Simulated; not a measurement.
# Formation energy and levels of the complex V_Al-V_O in Al2O3 (R-3c)

Charge states of V_Al-V_O in Al2O3 (R-3c), set against the band edges. Model: a cell of 80 host atoms with 1 Al and 1 O taken out.

Main program and level: unnamed code; place-levels on PBEsol runs: charge-transition levels and formation energies with image-charge correction and potential alignment at the atomic sites; PAW set soft_1.

Experimental background.

“Multi-petahertz electron interference in Cr:Al2O3 solid-state material” (2018, pmc:5906618) quotes from earlier work for Al2O3, alpha (corundum) (high-purity reference sample): band gap (optical band gap of host from absorption) 8.7 eV [literature value quoted for a high-purity sample; optical absorption edge, temperature …].

### Step 1. The starting structure

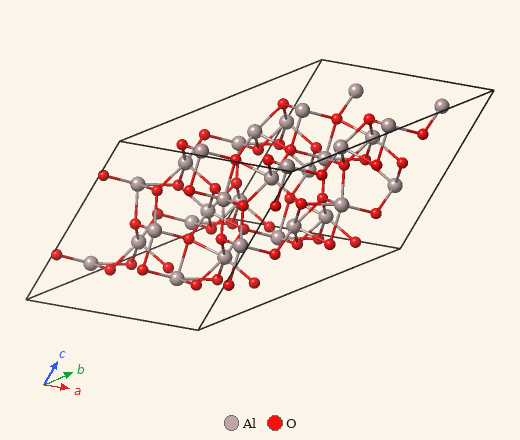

Start, viewed from a free direction; aluminium light grey, oxygen red. Some periodic images of atoms are drawn too.

The cell holds 78 atoms: 31 Al and 47 O. Cell: a = 10.278 Å, b = 10.278 Å, c = 10.278 Å, α = 55.3°, β = 55.3°, γ = 55.3°. It derives from Al2O3 (space group R-3c). Nearest the centre at fractional (0.526, 0.352, 0.449): O17 at 2.13 Å, O46 at 2.19 Å, Al51 at 2.24 Å, O19 at 2.24 Å, O25 at 2.24 Å, Al40 at 2.47 Å, Al52 at 2.69 Å, O15 at 2.75 Å.

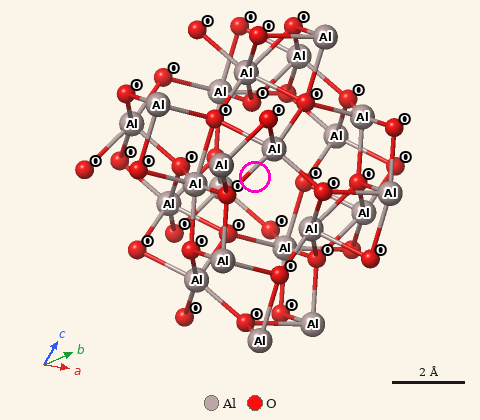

The atoms within 5 Å of the centre. A ring marks the centre wherever it is empty.

Coordinates:

```xyz
78
Lattice="4.7733 2.7559 8.6752 -4.7733 2.7559 8.6752 0.0000 -5.5117 8.6752" Properties=species:S:1:pos:R:3 pbc="T T T"
Al    0.0000    0.0000    8.4317
Al    0.0000    0.0000    1.9253
Al    0.0000    0.0000    4.5811
O     0.9268   -1.3779    5.4220
O     1.6567    0.1137    7.5908
O    -1.6567   -0.1137    5.4220
O     0.7299    1.4916    5.4220
O    -0.7299   -1.4916    7.5908
O    -0.9268    1.3779    7.5908
Al    0.0000   -2.7559   12.7694
Al    0.0000   -2.7559   15.4252
Al    0.0000   -2.7559    6.2629
Al    0.0000   -2.7559    8.9188
O     0.9268   -4.1338    9.7597
O     1.6567   -2.6422   11.9285
O    -1.6567   -2.8696    9.7597
O     0.7299   -1.2642    9.7597
O    -0.7299   -4.2475   11.9285
O    -0.9268   -1.3779   11.9285
Al   -2.3867    1.3779   12.7694
Al   -2.3867    1.3779   15.4252
Al   -2.3867    1.3779    6.2629
Al   -2.3867    1.3779    8.9188
O    -1.4598    0.0000    9.7597
O    -0.7299    1.4916   11.9285
O    -4.0434    1.2642    9.7597
O    -1.6567    2.8696    9.7597
O    -3.1166   -0.1137   11.9285
O    -3.3135    2.7559   11.9285
Al   -2.3867   -1.3779   17.1070
Al   -2.3867   -1.3779   19.7628
Al   -2.3867   -1.3779   10.6005
Al   -2.3867   -1.3779   13.2564
O    -1.4598   -2.7559   14.0973
O    -0.7299   -1.2642   16.2661
O    -4.0434   -1.4916   14.0973
O    -1.6567    0.1137   14.0973
O    -3.1166   -2.8696   16.2661
O    -3.3135    0.0000   16.2661
Al    2.3867    1.3779   12.7694
Al    2.3867    1.3779   15.4252
Al    2.3867    1.3779    6.2629
Al    2.3867    1.3779    8.9188
O     3.3135    0.0000    9.7597
O     4.0434    1.4916   11.9285
O     0.7299    1.2642    9.7597
O     3.1166    2.8696    9.7597
O     1.4598    2.7559   11.9285
Al    2.3867   -1.3779   17.1070
Al    2.3867   -1.3779   19.7628
Al    2.3867   -1.3779   10.6005
Al    2.3867   -1.3779   13.2564
O     3.3135   -2.7559   14.0973
O     4.0434   -1.2642   16.2661
O     0.7299   -1.4916   14.0973
O     3.1166    0.1137   14.0973
O     1.6567   -2.8696   16.2661
O     1.4598    0.0000   16.2661
Al    0.0000    2.7559   17.1070
Al    0.0000    2.7559   19.7628
Al    0.0000    2.7559   10.6005
Al    0.0000    2.7559   13.2564
O     0.9268    1.3779   14.0973
O     1.6567    2.8696   16.2661
O    -1.6567    2.6422   14.0973
O     0.7299    4.2475   14.0973
O    -0.7299    1.2642   16.2661
O    -0.9268    4.1338   16.2661
Al    0.0000    0.0000   21.4446
Al    0.0000    0.0000   24.1004
Al    0.0000    0.0000   14.9382
Al    0.0000    0.0000   17.5940
O     0.9268   -1.3779   18.4349
O     1.6567    0.1137   20.6037
O    -1.6567   -0.1137   18.4349
O     0.7299    1.4916   18.4349
O    -0.7299   -1.4916   20.6037
O    -0.9268    1.3779   20.6037
```

The host's dielectric constants go in as inputs: (3.29, 3.29, 3.26) for the electrons alone, (9.66, 9.66, 11.75) with the ions, from a response run on this crystal (DFPT, PBEsol) at that run's own cell.

The cell's shortest repeat is 9.5 Å.

### Step 2. The runs of each charge state

Levels follow from differences of total energies between charge states, each relaxed by itself.

Each atom starts 0.05 Å or so off its site in a random direction. Forces are taken at one point at (¼, ¼, ¼). The cell holds 2 electrons more than the neutral one, with a uniform background that keeps it neutral on the whole. The electron count is odd, so at least one spin is unpaired; this run locks the moment at 1 μB.

The sampling was tested on the host first: at the k-points planned (1x1x1 shifted 0.25 0.25 0.25) its energy lies 0.004 eV an atom from the dense-mesh value, under the bound of 0.02 eV set for this test; that bounds the host's error, not the defect's.

One of the inputs; charge, spin and start change from state to state.

Input file qm2_M1.relax/input.yaml:

```yaml
crystal:
  lattice:
    - [2.38665266, 1.37793456, 4.33762254]
    - [-2.38665266, 1.37793456, 4.33762254]
    - [0.0, -2.75586912, 4.33762254]
  atoms:
    - { symbol: Al, position: [0.6479532, 0.6479532, 0.6479532] }
    - { symbol: Al, position: [0.8520468, 0.8520468, 0.8520468] }
    - { symbol: Al, position: [0.1479532, 0.1479532, 0.1479532] }
    - { symbol: Al, position: [0.3520468, 0.3520468, 0.3520468] }
    - { symbol: O, position: [0.44416831, 0.05583169, 0.75] }
    - { symbol: O, position: [0.94416831, 0.25, 0.55583169] }
    - { symbol: O, position: [0.05583169, 0.75, 0.44416831] }
    - { symbol: O, position: [0.75, 0.44416831, 0.05583169] }
    - { symbol: O, position: [0.25, 0.55583169, 0.94416831] }
    - { symbol: O, position: [0.55583169, 0.94416831, 0.25] }
  supercell: [2, 2, 2]
  defects: [{ vacancy: 1 }, { vacancy: 48 }]
total_charge: -2
basis:
  ecutwfc: 420
  xc_grid: 2
hamiltonian:
  xc: pbesol
  pseudopotentials: { kind: paw, paw: { folder: soft_1 }, xc_functional: pbe }
kpoints:
  mp_grid: { grid: [1, 1, 1], shift: [0.25, 0.25, 0.25] }
magnetization:
  spin_polarized: true
  initial_magnetization: 1
  spin_locking: { lock_magnetization: hard }
scf:
  occupations: { method: fixed }
  max_iter: 80
output:
  forces: true
  charged_corrections:
    epsilon: [3.29, 3.29, 3.26]
    static_epsilon: [9.66, 9.66, 11.75]
    defect_position: [0.525512, 0.35197, 0.449054]
relax:
  f_tol: 0.02
  max_steps: 80
  random_displacement: { amplitude: 0.05, seed: 3600 }
checkpoint:
  write: "../qm2_M1.relax.run"
  compress: false
  write_wavefunctions: true
  write_every: 100000
```

Run with:

```
> dft run input.yaml --threads 4 --pin off --max-ram 7536MiB --backend cpu --events-out ev --progress --plain --runs-dir out
```

Defect states can disperse in a cell of this size, so the energy is taken again at a 2×2×2 shifted mesh, on the relaxed structure.

The run of this state that the levels use, under PBEsol:

Input file qm2_M1.point/input.yaml:

```yaml
crystal:
  checkpoint: "../qm2_M1.relax.run"
  host: checkpoint
total_charge: -2
basis:
  ecutwfc: 420
  xc_grid: 2
hamiltonian:
  xc: pbesol
  pseudopotentials: { kind: paw, paw: { folder: soft_1 }, xc_functional: pbe }
kpoints:
  mp_grid: { grid: [2, 2, 2], shift: [0.5, 0.5, 0.5] }
magnetization:
  spin_polarized: true
  initial_magnetization: 1
  spin_locking: { lock_magnetization: hard }
scf:
  occupations: { method: fermi_dirac, width: 0.01 }
  max_iter: 80
output:
  forces: true
  eigenvalues: true
  charged_corrections:
    epsilon: [3.29, 3.29, 3.26]
    static_epsilon: [9.66, 9.66, 11.75]
    defect_position: [0.525512, 0.35197, 0.449054]
  eigenstates: { localisation: true }
  populations: true
  efg: {}
  band_densities: [{ bands: [v1, v1] }, { bands: [c1, c1] }]
  write_density: true
  write_potential: true
  volumetric_format: npy
  elf: true
checkpoint:
  read: "../qm2_M1.relax.run"
  write: "../qm2_M1.point.run"
  compress: false
  write_wavefunctions: false
  write_every: 100000
```

Relaxations under PBEsol at one point at (¼, ¼, ¼); times on 4 threads of Arm Neoverse N1, shared host:

```csv
charge,moment (μB),occupations,outcome,steps,largest displacement against the far atoms (Å),time
−2,1,fixed,converged,6,0.22,2.7 min
−1,0,fixed,converged,6,0.27,86 s
−1,2,fixed,converged,7,0.20,4.8 min
0,1,fixed,converged,7,0.26,5 min
+1,0,fixed,converged,6,0.26,2.2 min
+1,2,fixed,converged,7,0.26,5.1 min
```

Single points under PBEsol at a 2×2×2 shifted mesh; times on 4 threads of Arm Neoverse N1, shared host:

```csv
charge,moment (μB),occupations,outcome,time
−2,1,fermi-dirac,converged,4.5 min
−1,0,fermi-dirac,converged,1.8 min
−1,2,fermi-dirac,converged,5.4 min
0,1,fermi-dirac,converged,4.7 min
+1,0,fermi-dirac,converged,2.4 min
+1,2,fermi-dirac,converged,5.7 min
```

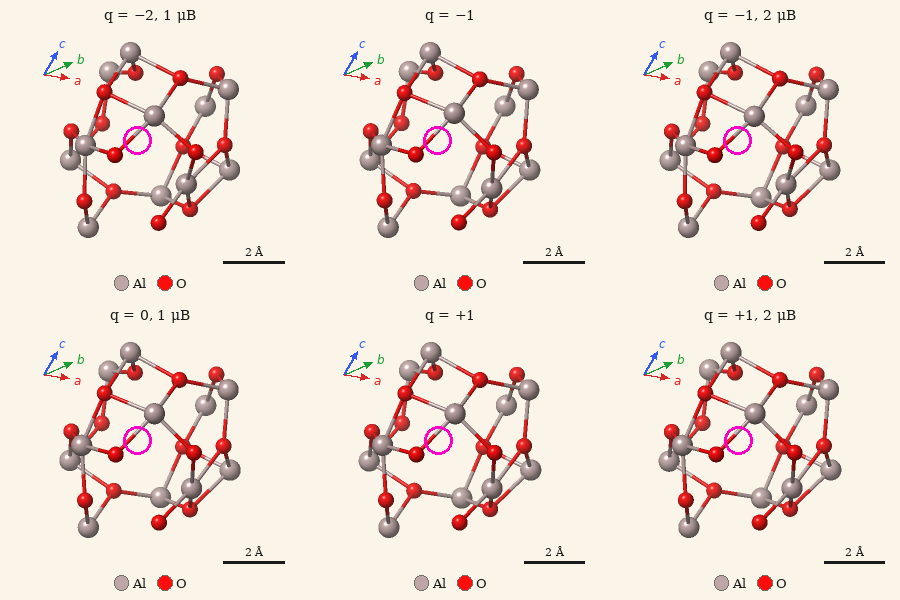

The structures near the centre after relaxation with PBEsol, by charge. A ring marks the centre wherever it is empty.

Distances (Å) from the ideal centre to the nearest atoms after relaxation with PBEsol:

```csv
charge,moment (μB),1.,2.,3.,4.,5.,6.
−2,1,Al 2.24,O 2.25,O 2.30,O 2.36,O 2.37,Al 2.49
−1,0,O 2.25,O 2.27,Al 2.34,O 2.37,O 2.37,O 2.65
−1,2,O 2.23,Al 2.24,O 2.30,O 2.38,O 2.39,Al 2.50
0,1,O 2.24,O 2.27,Al 2.35,O 2.38,O 2.39,O 2.66
+1,0,O 2.24,O 2.29,Al 2.36,O 2.39,O 2.39,O 2.65
+1,2,O 2.25,O 2.28,Al 2.36,O 2.39,O 2.40,O 2.65
```

(Part 1 of 2 ends here.)

[Logs are printed without paths, hosts, clocks, repeated set-up lines and the standing remarks that a program may print on its own settings, such as how far it seeks lower states.]

[Hosts, paths, dates, database ids (printed as entryN), source tags and the programs' standing remarks are cut or masked in the printed files.]

[Where a table of states has a column of steps, it counts the stored structures, which are thinned; the runs took as many ionic steps or more.]

[A defect's name tells the site on which it was built; relaxed atoms can leave that site.]

[For some hosts the program warned that the k-mesh of the response run may be too coarse for force constants and the static dielectric constant; such warnings are not shown here.]
